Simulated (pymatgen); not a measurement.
# Li₂CuO₂ with part of its Li replaced by K

Li₂CuO₂ in the monoclinic space group C2/m, a = 6.503 Å, b = 2.869 Å, c = 5.295 Å and β = 103.2° (computed by DFT). Kinematic patterns for X-rays of 0.1173 Å, with 10 %, 40 % and 50 % of the Li atoms replaced at random by K. Each pattern is scaled to its strongest line.

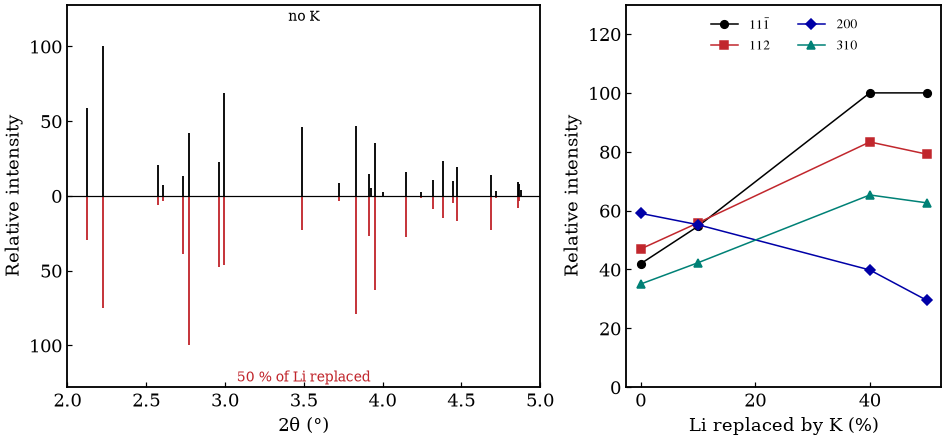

(111̄) at 2.77° changes most, from 42 % of the strongest line to 100 %. K has 19 electrons, Li 3, so the site scatters X-rays more strongly, and lines in which it adds to or cancels the other atoms grow or fade. The cell was kept fixed, so the lines stay where they are; in a real solid solution the lattice constants would change too and shift them. The run says nothing on whether this crystal structure is the stable one.

What the underlying runs cost (pymatgen, X-ray powder pattern, Li2CuO2): 4 runs, 1.5 to 1.6 s each, on 1 thread of Arm Neoverse V1, shared host.
